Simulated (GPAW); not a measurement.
Computed Se K edges (GPAW, LDA, excited-electron core hole (neutral cell), supercells with 6.1 to 7.1 Å between holes, Gaussian full width 2.33 eV up to 4 eV, rising linearly to 3.5 eV at 25 eV, without spin-orbit coupling) of these absorbers are given in random order:
A. HgSe (F-43m): 4 Hg at 2.63 Å (tetrahedral, site symmetry -43m)
B. HgSe (Fm-3m): 6 Hg at 2.90 Å (octahedral, site symmetry m-3m)

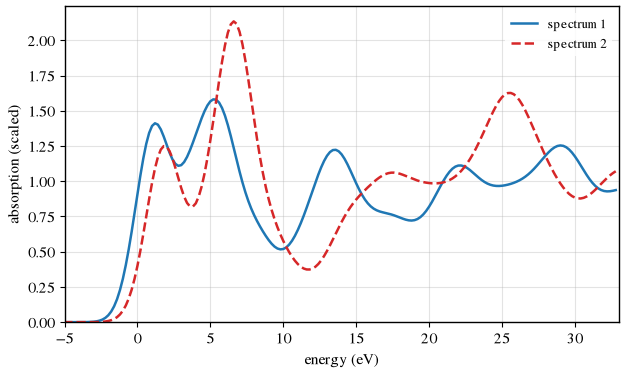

Energy from each zero; mean of 1 over the first 20 eV.

Q: Which spectrum belongs to which crystal?

Spectrum 1 is A (maxima 1.2 eV (1.41) and 5.2 eV (1.58) above its zero). Spectrum 2 is B (maxima 1.8 eV (1.25), 6.6 eV (2.13) and 25.6 eV (1.63) above its zero). After the best relative shift (up to 4 eV allowed) the shapes differ by 27 % r.m.s. (of the curve's own r.m.s. level). Between 0 and 30 eV on the axis shown, they part most near 7.0 eV, where HgSe (Fm-3m) is higher by 1.0. The computed edges of the forms differ. How much of a difference is left by the finite cells wasn't tested for these crystals.

The script folds with a Gaussian, whereas the core hole's own line is a Lorentzian, so the onset is too steep and the first peak too high. Lifetime broadening is put in by hand, and intensities beyond about 20 eV depend on it. Meshes are coarse enough for small ripples in HgSe (F-43m) and HgSe (Fm-3m). Some cells keep the holes under 6.5 Å apart, so shapes are probably not fully converged. The structures are entries of the Crystallography Open Database and the Materials Project (computed), used as given.

Measured cost of this study's runs, whether or not they are used above (GPAW, LDA, HgSe, cutoff 430 eV), on shared hosts:

| run | atoms | k-mesh | spectrum's k-mesh | empty bands | core hole | hardware | runs | wall time |
| --- | --- | --- | --- | --- | --- | --- | --- | --- |
| SCF | 2 | 7×7×7 | – | – | – | 4 MPI ranks of Arm Neoverse V2 | 1 | 3.9 s |
| SCF | 12 | 3×3×3 | – | – | – | 4 MPI ranks of Arm Neoverse V2 | 1 | 42 s |
| core-level spectrum | 12 | 3×3×3 | 3×3×3 | 177 | XCH | 4 MPI ranks of Arm Neoverse V2 | 1 | 3 min |
| SCF | 2 | 7×7×7 | – | – | – | 2 MPI ranks of Arm Neoverse V2 | 1 | 6.2 s |
| SCF | 8 | 3×3×3 | – | – | – | 2 MPI ranks of Arm Neoverse V2 | 4 | 21 to 24 s each |
| core-level spectrum | 8 | 3×3×3 | 3×3×3 | 136 | XCH | 2 MPI ranks of Arm Neoverse V2 | 1 | 76 s |

[Hosts, paths, dates, database ids (printed as entryN), source tags and the programs' standing remarks are cut or masked in the printed files.]
